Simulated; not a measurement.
# WC+ (doublet): one geometry, many settings

Aim: run WC+ (doublet) at one geometry under a spread of methods and options, and see what each costs and gives.

The runs use an electronic-structure code, Gaussian basis; the settings change from run to run.

17 further runs of the same task are left out: 9 for a known fault of the program, 2 that didn't finish, 6 set aside as unsound or not needed.

### Step 1. The geometry

The geometry is a PBE0/def2-TZVP stationary point (not a proven minimum) of the parent state, kept for this charge and spin. No spin-orbit coupling is included. Elements past krypton take def2 core potentials.

2 atoms, charge 1, spin multiplicity 2.

Atoms are counted from 1 here; the program's logs count them from 0.

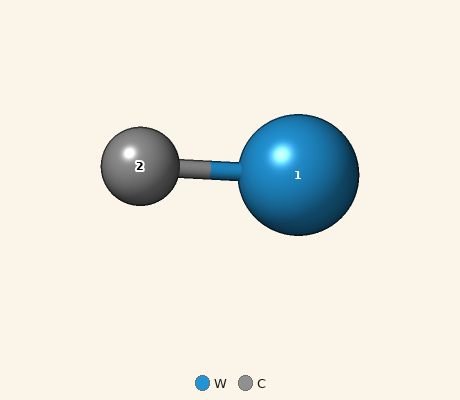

The geometry (tungsten blue, carbon grey); atoms are numbered from 1 in the order of the file.

### Step 2. MP2 on UHF/def2-SVP

Input file in.yaml:

```yaml
crystal:
  periodic: [false, false, false]
  atoms:
    - {symbol: W, position_ang: [0.000000, 0.000000, 0.000000]}
    - {symbol: C, position_ang: [0.000000, 0.000000, 1.698800]}
basis:
  gaussian: {orbitals: def2-SVP}
total_charge: 1
magnetization: {spin_polarized: true, initial_magnetization: 1}
correlation: {method: mp2, electrons: outside_noble_gas}
output: {forces: true}
```

Run with:

```
dft run in.yaml --threads 1 --pin off --events-out ev --progress --plain --max-ram 2393MiB
```

What it wrote, shortened:

```text
Functional definition: HF
  name "HF"
  cite "Fock, Z. Phys. 61, 126 (1930) doi:10.1007/BF01340294"
  parent pbe
[...]
463 factors; integrals over basis functions are off by at most 1.0e-3 eV
[...]
mean field -2823.88263061 eV, -103.7757725785 hartree, gradient 2.2e-6 eV, S^2 2.491273; 28 other end points of the search recorded, 0 dependent functions left out
5 core orbitals not correlated: weight in the atoms' cores, before any rotation towards them, 0.989 or more for the frozen orbitals, at most 0.007 for the correlated occupied ones
reference -2823.88263061 eV, -103.7757725785 hartree; 5, 4 occupied and 36, 37 virtual orbitals, 463 factors
second order -4.74368115 eV of doubles, -0.00000000 eV of singles
[...]
Total energy: -2828.62631176 eV, -103.9500996453 hartree
Atom 0 at     0.000000     0.000000     0.000000 Å, force     0.000000     0.000000     2.580978 eV/Å
Atom 1 at     0.000000     0.000000     1.698800 Å, force    -0.000000    -0.000000    -2.580978 eV/Å
Dipole moment:    -0.000000     0.000000    -0.655930 e Å
```

It took 3.4 s on 1 thread of Arm Neoverse V1, shared host.

From the report: ⟨S²⟩ of the determinant 2.491 (pure doublet: 0.75). The determinant is far from a pure spin state, so its energy mixes those of several spin states (harmless only where they are near-degenerate, as at dissociation).

### Step 3. CCSD(T)/def2-SVP

Input file in.yaml:

```yaml
crystal:
  periodic: [false, false, false]
  atoms:
    - {symbol: W, position_ang: [0.000000, 0.000000, 0.000000]}
    - {symbol: C, position_ang: [0.000000, 0.000000, 1.698800]}
basis:
  gaussian: {orbitals: def2-SVP, fitting: {mean_field: def2-universal-jkfit}}
total_charge: 1
magnetization: {spin_polarized: false, initial_magnetization: 1}
hamiltonian: {xc: {name: B3LYP}}
correlation: {method: ccsd_t, electrons: outside_noble_gas}
output: {forces: true}
```

Same command.

What it wrote, shortened:

```text
Functional definition: B3LYP
  name "B3LYP"
  cite "Stephens, Devlin, Chabalowski & Frisch, J. Phys. Chem. 98, 11623 (1994) doi:10.1021/j100096a001"
  cite "Becke, Phys. Rev. A 38, 3098 (1988) doi:10.1103/PhysRevA.38.3098"
  cite "Lee, Yang & Parr, Phys. Rev. B 37, 785 (1988) doi:10.1103/PhysRevB.37.785"
  cite "Vosko, Wilk & Nusair, Can. J. Phys. 58, 1200 (1980) doi:10.1139/p80-159"
[...]
302 factors; integrals over basis functions are off by at most 9.2e-2 eV
[...]
mean field -2847.30424014 eV, -104.6365008530 hartree, gradient 6.3e-7 eV, S^2 0.750000; 2 other end points of the search recorded, 0 dependent functions left out
[...]
unrestricted determinant -2822.96170116 eV, -103.7419290456 hartree, S^2 2.3576
5 core orbitals not correlated: weight in the atoms' cores, before any rotation towards them, 0.993 or more for the frozen orbitals, at most 0.005 for the correlated occupied ones
reference -2821.61506533 eV, -103.6924410915 hartree; 5, 4 occupied and 36, 37 virtual orbitals, 302 factors
second order -9.17723808 eV of doubles, -0.27304765 eV of singles
cycle   1  -6.63298208 eV  change     2.8e0 eV  update   2.3e-1
[...]
cycle  28  -7.94258834 eV  change   -4.4e-7 eV  update   1.4e-7
perturbative correction -0.61852180 eV, -0.0227302570 hartree
WARN: the results are in doubt because among natural orbitals full CI differs from the method by -0.136 eV
[...]
Total energy: -2830.17617547 eV, -104.0070560862 hartree
Atom 0 at     0.000000     0.000000     0.000000 Å, force    -0.000000    -0.000000    -0.194139 eV/Å
Atom 1 at     0.000000     0.000000     1.698800 Å, force    -0.000000    -0.000000     0.194139 eV/Å
Dipole moment:     0.000000    -0.000000    -0.755580 e Å
In doubt: among natural orbitals full CI differs from the method by -0.136 eV
```

It took 9.5 s on 1 thread of Arm Neoverse V1, shared host.

From the report: correlation -8.5611 eV; T1 0.069; largest double amplitude 0.09. The orbitals are Kohn-Sham ones, so correlation energy and T1 don't compare with those on Hartree-Fock orbitals. Mind the lines of doubt at the end of the log.

### Step 4. CISD/def2-SVP

Input file in.yaml:

```yaml
crystal:
  periodic: [false, false, false]
  atoms:
    - {symbol: W, position_ang: [0.000000, 0.000000, 0.000000]}
    - {symbol: C, position_ang: [0.000000, 0.000000, 1.698800]}
basis:
  gaussian: {orbitals: def2-SVP, point_charges: [{charge: -0.50, position_ang: [4.060, 0.393, 0.172]}]}
total_charge: 1
magnetization: {spin_polarized: false, initial_magnetization: 1}
correlation: {active_space: {ras: {orbitals: [8, 1, 36], electrons: 17, max_holes: 2, max_particles: 2}, fixed_orbitals: true}}
scf: {lower_state_search: light}
output: {forces: true}
```

Same command.

What it wrote, shortened:

```text
Functional definition: HF
  name "HF"
  cite "Fock, Z. Phys. 61, 126 (1930) doi:10.1007/BF01340294"
  parent pbe
[...]
463 factors; integrals over basis functions are off by at most 1.0e-3 eV
[...]
mean field -2823.90101593 eV, -103.7764482265 hartree, gradient 1.9e-6 eV, S^2 0.750000; 15 other end points of the search recorded, 0 dependent functions left out
reference -2823.90101593 eV, -103.7764482265 hartree; 10, 9 occupied and 36, 37 virtual orbitals, 463 factors
state -2833.22626518 eV, -104.1191448156 hartree
[...]
Total energy: -2833.22626518 eV, -104.1191448156 hartree
Atom 0 at     0.000000     0.000000     0.000000 Å, force     0.681955     0.066012     2.770453 eV/Å
Atom 1 at     0.000000     0.000000     1.698800 Å, force    -0.200081    -0.019367    -2.666320 eV/Å
Dipole moment:     0.083737     0.008106    -0.890129 e Å
```

It took 40 s on 1 thread of Arm Neoverse V1, shared host; peak memory 0.29 GiB.

From the report: 214,461 determinants.

### Step 5. The runs in one table

 † marks a result that the program doubts.

```
                                 level         correlated  functions  energy (eV)   time
                   MP2 on UHF/def2-SVP  outside noble gas         46   -2828.6263  3.4 s
CCSD(T)/def2-SVP (on B3LYP orbitals) †  outside noble gas         46   -2830.1762  9.5 s
 CISD/def2-SVP (beside a point charge)            valence         46   -2833.2263   40 s
```

### Step 6. Summary of results

```
quantity                                        value
    runs                                            3
quickest                   MP2 on UHF/def2-SVP, 3.4 s
 slowest  CISD/def2-SVP (beside a point charge), 40 s
```

What this shows: Total energies in different bases, with other cores or another treatment of relativity can't be set against each other. CISD/def2-SVP (beside a point charge) took 12 times as long as MP2 on UHF/def2-SVP; the jobs differ in more than the method.
